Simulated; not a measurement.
# Heat capacity of KI from its phonons

KI in the cubic space group Fm3̄m, a = 7.093 Å. The phonons behind the curve were computed with r²SCAN by linear response on a 4 × 4 × 4 mesh of wavevectors (a plane-wave cutoff of 500 eV and 8 × 8 × 8 k-points), at the computed lattice constants.

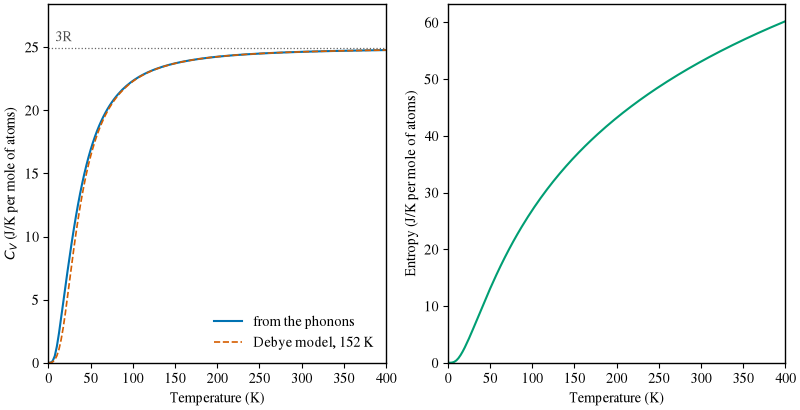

At 300 K the heat capacity is 24.6 J/K per mole of atoms, 99 % of the classical 3R = 24.9. It passes half of the classical value at 35 K. The highest phonon frequency is 136 cm⁻¹, which corresponds to 196 K: far below that temperature the stiffest modes are hardly excited. The dashed line is a Debye model with 152 K, taken from the second moment of the spectrum. It departs most near 20 K, where it is 2.1 J/K lower than the sum over the computed modes. The vibrational entropy at 300 K is 53.0 J/K per mole of atoms. The calculation is harmonic and at constant volume, so a measured heat capacity at constant pressure lies somewhat higher at high temperature.

Measured cost: 69 min on 4 threads of Intel Xeon at 2.50GHz (Skylake/Cascade Lake), shared host (DFPT phonons, r2SCAN, KI, 2 atoms, k-mesh 8×8×8, cutoff 500 eV, q-mesh 4×4×4).
